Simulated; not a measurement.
## Run report: EuMn2As2, single-point calculation (part 1 of 2)

The run: single-point calculation of EuMn2As2 (P-3m1, 10 atoms in the cell). Method and program: DFT PBE+U, scalar-relativistic, plane waves, PAW, Ueff = 6 eV on Eu f, spin-polarised.

The structure derives from an entry of the Crystallography Open Database. Figures and captions count atoms from 1; the log counts them from 0 in places.

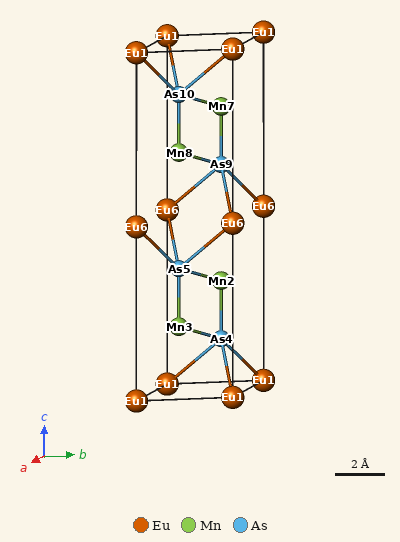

Figure 1. The structure (ball-and-stick view of the cell of the calculation, seen slightly off an axis; atoms are numbered from 1 in the order of the input).

## Input file
```yaml
crystal:
  lattice:
    - [4.0306869701, 0.0, 0.0]
    - [-2.0153434851, 3.4906773108, 0.0]
    - [0.0, 0.0, 14.504430744]
  atoms:
    - { symbol: Eu, position: [0.0, 0.0, 0.0], spin: 7.0 }
    - { symbol: Mn, position: [0.3333333333, 0.6666666667, 0.3062896962], spin: 3.5 }
    - { symbol: Mn, position: [0.6666666667, 0.3333333333, 0.1937103038], spin: -3.5 }
    - { symbol: As, position: [0.3333333333, 0.6666666667, 0.1395990556] }
    - { symbol: As, position: [0.6666666667, 0.3333333333, 0.3604009443] }
    - { symbol: Eu, position: [0.0, 0.0, 0.5], spin: -7.0 }
    - { symbol: Mn, position: [0.3333333333, 0.6666666667, 0.8062896962], spin: -3.5 }
    - { symbol: Mn, position: [0.6666666667, 0.3333333333, 0.6937103038], spin: 3.5 }
    - { symbol: As, position: [0.3333333333, 0.6666666667, 0.6395990556] }
    - { symbol: As, position: [0.6666666667, 0.3333333333, 0.8604009444] }
basis:
  ecutwfc: 420
  ecutrho_ratio: 4
kpoints:
  mp_grid: { grid: [4, 4, 1] }
hamiltonian:
  xc: pbe
  hubbard: { sites: [{ species: Eu, l: f, u_eff: 6.0 }] }
scf:
  occupations: { method: gaussian, width: 0.05 }
output:
  forces: true
  stress: true
  eigenvalues: true
  populations: true
  hubbard: { sites: [{ species: Eu, l: f }] }
magnetization:
  spin_polarized: true
```

Run on 8 threads of Arm Neoverse V1, 24 GiB of memory available, shared host.

Command:
```bash
dft run input.yaml --threads 8 --pin off --max-ram 22528MiB --backend cpu --events-out ev --progress --plain --runs-dir out
```

## The program's output
```
Eu: projections on atomic orbitals take those of the free atom [Kr 4d10] 4f7 5s2 5p6 5d0 6s2, of charge +0.00 (hamiltonian.pseudopotentials.projection_atoms); the dataset's partial waves leave at most 1.0e-3 of an orbital's norm unspanned inside its sphere
Mn: projections on atomic orbitals take those of the free atom [Ne] 3s2 3p6 3d5 4s2, of charge +0.00 (hamiltonian.pseudopotentials.projection_atoms); the dataset's partial waves leave at most 9.0e-7 of an orbital's norm unspanned inside its sphere
As: projections on atomic orbitals take those of the free atom [Ar] 3d10 4s2 4p3, of charge +0.00 (hamiltonian.pseudopotentials.projection_atoms); the dataset's partial waves leave at most 1.7e-6 of an orbital's norm unspanned inside its sphere
Engine: dft, aarch64-unknown-linux-gnu
Pseudopotentials: kind: paw
Pseudopotential: Eu, paw, valence charge 17, recommended cutoff 420 eV (normal), Eu.paw
Pseudopotential: Mn, paw, valence charge 15, recommended cutoff 420 eV (normal), Mn.paw
Pseudopotential: As, paw, valence charge 15, recommended cutoff 420 eV (normal), As.paw
Functional definition: PBE
  parameter kappa = 0.804
  parameter beta = 0.06672455060314922
  exchange = pbe_x(kappa = kappa, mu = beta*pi^2/3)
  correlation = pbe_c(beta = beta)
Crystal: 10 atoms, lattice volume = 204.075 Å³
Basis set: ecut = 420 eV, 4021 PW (Γ), exchange–correlation on 54×54×200 points (8 copies of the dense FFT grid, shifted against one another)
Bands: 110, of which v1, the nominal top of the filled ones, is band 77 counted from 1 (76 counted from 0)
Symmetry: 12 space group operations
Space group: P-3m1 (ITA 164), of the structure as read, at distance tolerance 5.9e-5 Å
Magnetic group: BNS 164.90 (UNI 1320), of the structure as read, at distance tolerance 5.9e-5 Å
k-points: 4 of 16
Non-local potential: Eu, projectors of the file, l = 0: 3, l = 1: 2, l = 2: 2, l = 3: 3
Non-local potential: Mn, projectors of the file, l = 0: 3, l = 1: 2, l = 2: 3, l = 3: 1
Non-local potential: As, projectors of the file, l = 0: 2, l = 1: 2, l = 2: 3, l = 3: 1
PAW form: soft (Blöchl's): semilocal exchange-correlation on the pseudo side does not see the compensation charge
PAW one-centre angular grid: Eu, 590 points (default); XC on 64 Gauss nodes
PAW one-centre angular grid: Mn, 590 points (default); XC on 64 Gauss nodes
PAW one-centre angular grid: As, 590 points (default); XC on 64 Gauss nodes
Initial density: superposition of atomic densities (chi_scale 0.1, normalization cell)
Starting moments: Σ|m| = 14 μB on 4 of 10 sites
Starting magnetic order: antiferromagnet; a translation exchanges its spin sublattices: spin-degenerate at every k-point
Initial wavefunctions: pseudopotential atomic-orbital guess
Functional: x = pbe(κ = 0.804, μ = 0.2195149727645171), c = pbe(β = 0.06672455060314922)
SCF iter   1: F=—  HF=-52554.473712 eV  |F-HF|=—  |Δ(HF+E_count)|=         —  Δρ=3.65e-2 (↑3.65e-2 ↓3.65e-2)  dr2=7.47e0  dr2_m=1.20e0  M=0.000 μB ∫|m|=27.309 μB  β_m=0.30  ethr=3.10e-3  ⟨swp⟩=5.0  Hψ=2873  notcnv=0  defer=41
preconditioner: auto → Resta (q_TF=auto, 2.603 Å⁻¹)  ε∞=5.8  [insulator: Δε(μ)=0.367 eV  Ē_g=10.530 eV  σ=0.050 eV  W_gap=0.61  n_scr=66 (ndim 8)  ℏωp=23.0 eV  f_vac=0.000  D(μ)=17.20/eV (n_scr^D=216)  ε∞_Penn≈5.8]
spin=Collinear: Resta preconditioning applied to the charge; magnetization (m = ρ↑ − ρ↓) channel mixes plain (no charge-response kernel on spin).
SCF iter   2: F=—  HF=-52555.503977 eV  |F-HF|=—  |Δ(HF+E_count)|=    1.03e0  Δρ=2.42e-2 (↑2.42e-2 ↓2.42e-2)  dr2=2.05e0  dr2_m=5.99e-1  M=-0.000 μB ∫|m|=28.003 μB  β_m=0.41  ethr=3.10e-3  ⟨swp⟩=3.0  Hψ=1522  notcnv=0
SCF iter   3: F=—  HF=-52556.770689 eV  |F-HF|=—  |Δ(HF+E_count)|=    1.27e0  Δρ=1.49e-2 (↑1.49e-2 ↓1.49e-2)  dr2=1.00e0  dr2_m=2.11e-1  M=0.000 μB ∫|m|=28.181 μB  β_m=0.62  ethr=1.33e-3  ⟨swp⟩=4.2  Hψ=1843  notcnv=0
SCF iter   4: F=—  HF=-52558.012831 eV  |F-HF|=—  |Δ(HF+E_count)|=    1.24e0  Δρ=6.80e-3 (↑6.80e-3 ↓6.74e-3)  dr2=3.24e-1  dr2_m=2.93e-2  M=-0.003 μB ∫|m|=28.820 μB  β_m=0.62  ethr=6.52e-4  ⟨swp⟩=3.8  Hψ=1770  notcnv=0
SCF iter   5: F=—  HF=-52558.043791 eV  |F-HF|=—  |Δ(HF+E_count)|=   3.10e-2  Δρ=2.54e-3 (↑2.09e-3 ↓2.54e-3)  dr2=2.68e-2  dr2_m=4.51e-3  M=0.014 μB ∫|m|=28.895 μB  β_m=0.66  ethr=2.10e-4  ⟨swp⟩=5.2  Hψ=2441  notcnv=0
SCF iter   6: F=—  HF=-52558.056890 eV  |F-HF|=—  |Δ(HF+E_count)|=   1.31e-2  Δρ=2.91e-3 (↑2.91e-3 ↓2.13e-3)  dr2=9.27e-2  dr2_m=1.65e-3  M=-0.068 μB ∫|m|=28.892 μB  β_m=0.66  ethr=1.74e-5  ⟨swp⟩=3.4  Hψ=1384  notcnv=0
SCF iter   7: F=—  HF=-52558.059150 eV  |F-HF|=—  |Δ(HF+E_count)|=   2.26e-3  Δρ=2.72e-3 (↑2.02e-3 ↓2.72e-3)  dr2=8.46e-2  dr2_m=1.21e-3  M=0.067 μB ∫|m|=28.897 μB  β_m=0.65  ethr=1.74e-5  ⟨swp⟩=3.0  Hψ=1553  notcnv=0
SCF iter   8: F=—  HF=-52558.061601 eV  |F-HF|=—  |Δ(HF+E_count)|=   2.45e-3  Δρ=1.10e-3 (↑7.37e-4 ↓1.10e-3)  dr2=1.31e-2  dr2_m=1.96e-4  M=0.027 μB ∫|m|=28.919 μB  β_m=0.66  ethr=1.74e-5  ⟨swp⟩=2.1  Hψ=1305  notcnv=0
SCF iter   9: F=—  HF=-52558.063007 eV  |F-HF|=—  |Δ(HF+E_count)|=   1.41e-3  Δρ=3.16e-4 (↑2.59e-4 ↓3.16e-4)  dr2=1.07e-3  dr2_m=1.08e-5  M=0.007 μB ∫|m|=28.926 μB  β_m=0.65  ethr=8.51e-6  ⟨swp⟩=2.0  Hψ=1299  notcnv=0
SCF iter  10: F=—  HF=-52558.064114 eV  |F-HF|=—  |Δ(HF+E_count)|=   1.11e-3  Δρ=2.98e-4 (↑2.92e-4 ↓2.98e-4)  dr2=4.53e-4  dr2_m=7.66e-5  M=0.000 μB ∫|m|=28.921 μB  β_m=0.68  ethr=6.97e-7  ⟨swp⟩=1.8  Hψ=1121  notcnv=0
SCF iter  11: F=—  HF=-52558.064335 eV  |F-HF|=—  |Δ(HF+E_count)|=   2.21e-4  Δρ=1.99e-4 (↑1.76e-4 ↓1.99e-4)  dr2=1.89e-4  dr2_m=1.74e-5  M=0.001 μB ∫|m|=28.921 μB  β_m=0.55  ethr=2.94e-7  ⟨swp⟩=2.8  Hψ=1676  notcnv=0
Initial density: handed on by an earlier stage of this run
Starting moments: Σ|m| = 14 μB on 4 of 10 sites; this step starts from the density that it was given
iter 1 solved again at ethr=1.44e-7 eV; its pass at ethr=6.49e-7 eV (dr2=2.21e-4 eV) is discarded
SCF iter   1: F=—  HF=-52558.064373 eV  |F-HF|=—  |Δ(HF+E_count)|=         —  Δρ=1.50e-4 (↑1.38e-4 ↓1.50e-4)  dr2=1.51e-4  dr2_m=3.39e-6  M=0.001 μB ∫|m|=28.918 μB  ethr=1.44e-7  ⟨swp⟩=3.0  Hψ=6072  notcnv=0
iteration 1: the SCF starts in the orbital order of the open f shells that the search before it chose, by its bands or by converging an SCF in each of two, with that order's moments; no other order was found more than 0.2 meV higher (one found slightly lower counts as degenerate)
preconditioner: auto → Resta (q_TF=auto, 2.603 Å⁻¹)  ε∞=5.9  [insulator: Δε(μ)=0.348 eV  Ē_g=10.373 eV  σ=0.050 eV  W_gap=0.83  n_scr=66 (ndim 8)  ℏωp=23.0 eV  f_vac=0.007  D(μ)=5.44/eV (n_scr^D=40)  ε∞_Penn≈5.9]
spin=Collinear: Resta preconditioning applied to the charge; magnetization (m = ρ↑ − ρ↓) channel mixes plain (no charge-response kernel on spin).
SCF iter   2: F=—  HF=-52558.065816 eV  |F-HF|=—  |Δ(HF+E_count)|=         —  Δρ=1.47e-3 (↑1.47e-3 ↓1.32e-3)  dr2=2.89e-2  dr2_m=1.48e-4  M=-0.038 μB ∫|m|=28.927 μB  β_m=0.30  ethr=9.79e-8  ⟨swp⟩=2.8  Hψ=1722  notcnv=0
Mixer restart at iter 2: flushing history
SCF iter   3: F=—  HF=-52558.067270 eV  |F-HF|=—  |Δ(HF+E_count)|=   1.45e-3  Δρ=2.12e-3 (↑2.12e-3 ↓2.07e-3)  dr2=7.01e-2  dr2_m=4.25e-4  M=0.061 μB ∫|m|=28.918 μB  β_m=0.20  ethr=9.79e-8  ⟨swp⟩=3.0  Hψ=2078  notcnv=0  recentre
SCF iter   4: F=—  HF=-52558.064381 eV  |F-HF|=—  |Δ(HF+E_count)|=   2.89e-3  Δρ=1.47e-4 (↑1.47e-4 ↓1.17e-4)  dr2=2.86e-4  dr2_m=1.61e-6  M=-0.004 μB ∫|m|=28.922 μB  β_m=0.23  ethr=9.79e-8  ⟨swp⟩=3.0  Hψ=2036  notcnv=0
SCF iter   5: F=—  HF=-52558.064359 eV  |F-HF|=—  |Δ(HF+E_count)|=   2.20e-5  Δρ=4.20e-5 (↑3.29e-5 ↓4.20e-5)  dr2=1.41e-5  dr2_m=2.99e-7  M=-0.000 μB ∫|m|=28.920 μB  β_m=0.38  ethr=9.79e-8  ⟨swp⟩=1.6  Hψ=949  notcnv=0
SCF iter   6: F=—  HF=-52558.064358 eV  |F-HF|=—  |Δ(HF+E_count)|=   1.42e-6  Δρ=2.76e-5 (↑2.76e-5 ↓1.65e-5)  dr2=2.91e-6  dr2_m=2.23e-7  M=-0.000 μB ∫|m|=28.920 μB  β_m=0.56  ethr=9.15e-9  ⟨swp⟩=2.0  Hψ=1477  notcnv=0
SCF iter   7: F=—  HF=-52558.064358 eV  |F-HF|=—  |Δ(HF+E_count)|=   6.55e-7  Δρ=2.66e-5 (↑2.66e-5 ↓1.90e-5)  dr2=4.68e-6  dr2_m=1.37e-7  M=0.000 μB ∫|m|=28.920 μB  β_m=0.56  ethr=1.89e-9  ⟨swp⟩=2.0  Hψ=1233  notcnv=0
SCF iter   8: F=—  HF=-52558.064358 eV  |F-HF|=—  |Δ(HF+E_count)|=   1.93e-7  Δρ=4.78e-6 (↑4.78e-6 ↓3.94e-6)  dr2=7.07e-8  dr2_m=2.87e-8  M=-0.000 μB ∫|m|=28.920 μB  β_m=0.56  ethr=1.89e-9  ⟨swp⟩=2.0  Hψ=981  notcnv=0
SCF iter   9: F=-52558.064358 eV  HF=-52558.064358 eV  |F-HF|=3.57e-8  |Δ(HF+E_count)|=   1.52e-9  Δρ=2.80e-6 (↑1.21e-6 ↓2.80e-6)  dr2=4.48e-8  dr2_m=2.04e-9  M=-0.000 μB ∫|m|=28.920 μB  ethr=4.59e-11  ⟨swp⟩=4.1  Hψ=3501  notcnv=0
SCF 1 converged in 9 iterations: F = -52558.064358 eV  dr2 = 4.48e-8
  greatest PAW one-centre occupation: 1.002 electrons in one spin orbital (limit 2), on the Mn atom at site 6 (counted from 0), in its partial waves of l = 1
SCF converged after 20 iterations (11 of them in the search for the orbital order of the open f shells)
Magnetization: -0.0001 μB (77.0000 up, 77.0000 down)
Absolute magnetization: 28.9313 μB (∫|ρ↑−ρ↓|, with the PAW one-centre terms)
Spin contamination: 14.1309 ħ² per cell (⟨S²⟩ above its minimum at these occupations)
Per-site moments (μB) at R_I (Å): [(6.878673437861354, 1.272434716567635), (3.235391799862658, 0.997323051555474), (-3.2354205045724247, 0.9973230512563205), (-0.0007473500684024816, 0.997323051555474), (0.0007533207747776375, 0.9973230512563205), (-6.878683677099386, 1.2724347167640009), (-3.235420504572424, 0.9973230512563201), (3.2353917998626587, 0.9973230515554743), (0.0007533207747787817, 0.9973230512563201), (-0.0007473500684001508, 0.9973230515554743)]
Free energy (F): -52558.064358 eV
Harris-Foulkes:  -52558.064358 eV  (|F-HF|=3.57e-8)
Internal energy: -52558.057651 eV  (E = F + TS)
E sigma→0 (E₀):  -52558.061004 eV
Entropy (-TS):   -0.006708 eV (-0.671 meV/atom)
Fermi energy:    12.481159 eV
--- Per-component energies (eV) ---
  E_band       = -1891.556165
  E_kinetic    = 2338.941802
  E_local      = -20050.622947  (includes V_loc(G=0)·N_el)
  E_nonlocal   = -740.775046
  E_hartree    = 9324.175823
  E_xc         = -1127.518361
  E_vxc        = -1307.028843  (∫ρ·V_xc dr)
  E_hubbard    = 0.360016  (on-site DFT+U / exact-exchange correction)
  E_vhub       = -41.080320  (the Hubbard potential's part of the band-sum identity)
  E_paw        = -25336.135945  (= ΣΔE_a)
  E_vpaw       = -739.348873  (= ΣTr[D̂ρ^β])
  E_aug_tail   = 0.000001  (compensation charges beyond the density's cutoff)
  E_ewald      = -16966.482994
  E_smearing   = -0.006708  (= −TS)
  E_closure    = 0.000000  (closes the sum)
  Σ components = -52558.064358   (vs F -52558.064358, Δ=0.00e0)
```

Time and hardware: the PBE+U single point behind this (10 atoms in its input) took 9.3 s on 8 threads of Arm Neoverse V1. The machine was shared, so the time is rough. The program was a development build.
